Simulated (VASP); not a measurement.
# Neighbours in ZrV₂, shell by shell

ZrV₂, cubic, space group Fd3̄m (No. 227), with a = 7.156 Å. This is the relaxed structure, by PBEsol with D3(BJ) dispersion in VASP.

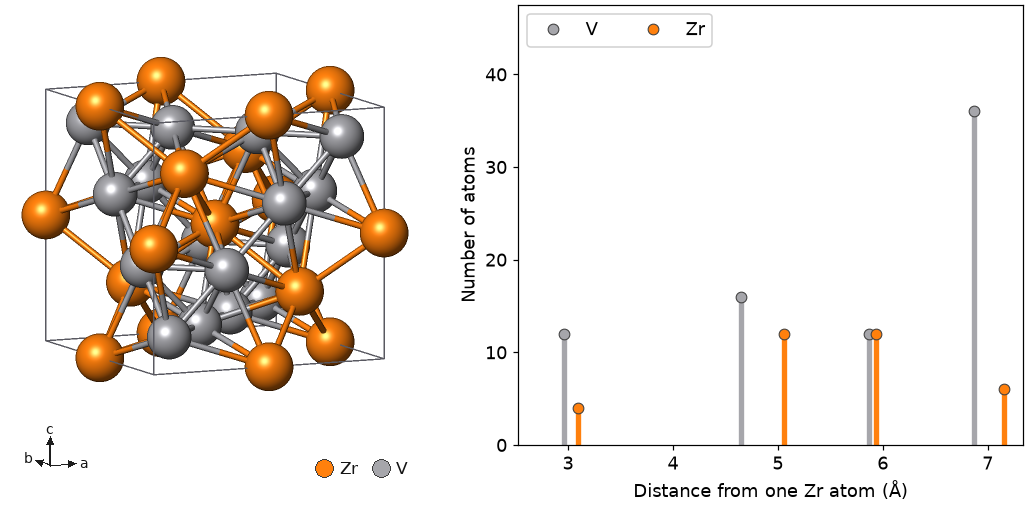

Counting outward from one Zr, the atoms come in shells: 12 V at 2.97 Å, 4 Zr at 3.10 Å, 16 V at 4.65 Å and 12 Zr at 5.06 Å. A pair distribution function has its peaks at these distances, each broadened by the atoms' motion. The nearest other Zr atoms lie 3.10 Å away, 1.04 times as far as the first shell.

| distance (Å) | element | atoms |
| --- | --- | --- |
| 2.967 | V | 12 |
| 3.098 | Zr | 4 |
| 4.648 | V | 16 |
| 5.060 | Zr | 12 |
| 5.865 | V | 12 |
| 5.933 | Zr | 12 |
| 6.870 | V | 36 |
| 7.156 | Zr | 6 |

The relaxed cell's volume is 11.4 % smaller than the measured one.

Run time: 4.7 min on 2 MPI ranks of Intel Xeon Platinum 8488C (Sapphire Rapids), shared host (VASP, cell relaxation, PBEsol+D3(BJ), spin-polarised, ZrV2, 6 atoms, k-mesh 6×6×6, cutoff 520 eV).
